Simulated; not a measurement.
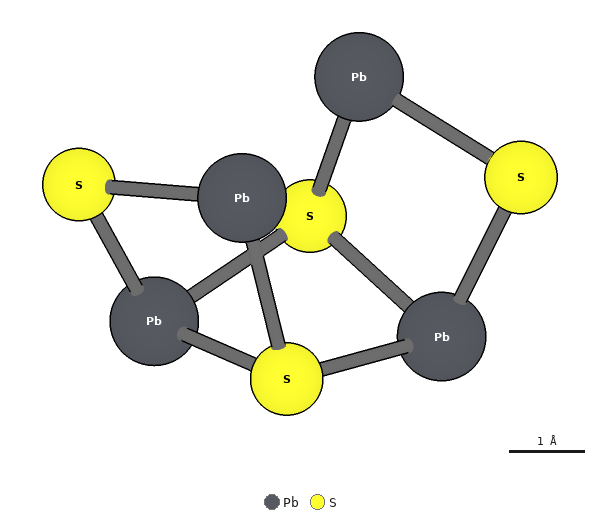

*The structure as given in the input (ball-and-stick view, seen at a tilt). Sticks mark near contacts.*

Bond lengths as drawn: Pb–S 2.62 to 2.77 Å.

# Run report: Pb₄S₄, single-point calculation

- system: Pb₄S₄, multiplicity 3
- method: UKS PBE-D4/def2-SVP

The geometry comes from this level: PBE-D4/def2-SVP.

**Input**
```yaml
crystal:
  periodic: [false, false, false]
  atoms:
    - {symbol: Pb, position_ang: [-1.529222, -1.694459, -0.119200]}
    - {symbol: Pb, position_ang: [-1.478951, 1.305183, 1.154571]}
    - {symbol: Pb, position_ang: [0.794809, 0.108194, -2.304494]}
    - {symbol: Pb, position_ang: [2.027548, 0.257020, 1.333069]}
    - {symbol: S, position_ang: [1.174768, -1.781144, -0.334507]}
    - {symbol: S, position_ang: [0.691716, 2.022672, -0.307913]}
    - {symbol: S, position_ang: [-1.734272, -0.575862, -2.483641]}
    - {symbol: S, position_ang: [0.053614, 0.358385, 3.062115]}
basis:
  gaussian: {orbitals: def2-SVP, initial_orbitals: start.molden}
magnetization: {spin_polarized: true, initial_magnetization: 2}
hamiltonian: {xc: pbe, dispersion: d4}
scf: {omitted_lower_state_checks: [starts]}
output: {orbitals: {seedname: orbitals}}
```

Hardware: 4 threads of Arm Neoverse V1, 23 GiB of memory available, shared host.

Launch command:
```bash
dft run in.yaml --threads 4 --pin off --events-out ev --progress --plain --max-ram 6963MiB
```

**What the program printed**
```
Functional definition: PBE
  name "PBE"
  cite "Perdew, Burke & Ernzerhof, Phys. Rev. Lett. 77, 3865 (1996) doi:10.1103/PhysRevLett.77.3865"
  parent pbe
  parameter kappa = 0.804
  parameter beta = 0.06672455060314922
  exchange = pbe_x(kappa = kappa, mu = beta*pi^2/3)
  correlation = pbe_c(beta = beta)
these checks for a lower state are left out or cut short: starts
2004 factors; their error is unknown
mean field evaluation 1: about -64314.6422 eV, gradient 6.6e0 eV
mean field evaluation 2: about -64314.8487 eV, gradient 2.8e-1 eV
mean field evaluation 4: about -64314.7648 eV, gradient 6.3e-3 eV
mean field evaluation 8: about -64314.7648 eV, gradient 2.2e-5 eV
mean field -64314.76482133 eV, -2363.5240130705 hartree, gradient 1.1e-5 eV, S^2 2.004529; 0 other end points of the search recorded, 0 dependent functions left out
reference -64314.76486587 eV, -2363.5240147075 hartree; 77, 75 occupied and 99, 101 virtual orbitals, 2004 factors
Total energy: -64315.65325940 eV, -2363.5566625674 hartree
Checks for a lower state left out: starts
```

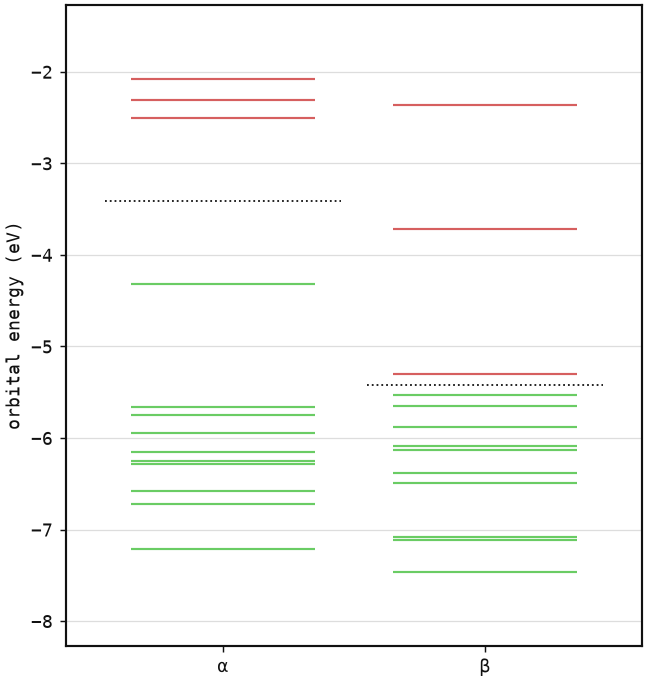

*Orbital energies near the frontier for α and β spins; the dotted line parts filled from empty levels, and levels within 0.02 eV of each other stand side by side.*

α: highest filled −4.31 eV, lowest empty −2.51 eV, 1.80 eV apart; β: highest filled −5.53 eV, lowest empty −5.30 eV, 0.23 eV apart.

**Key numbers**

```csv
quantity,value
outcome,converged
total energy,−64315.6533 eV
mean-field energy,−64314.7649 eV
dispersion energy,−0.8884 eV
⟨S²⟩,2.005
SCF solution under orbital rotations,stable
HOMO (either spin),−4.31 eV
LUMO (either spin),−5.30 eV
wall time,11 s (CPU time 39 s)
peak memory,0.41 GiB
```
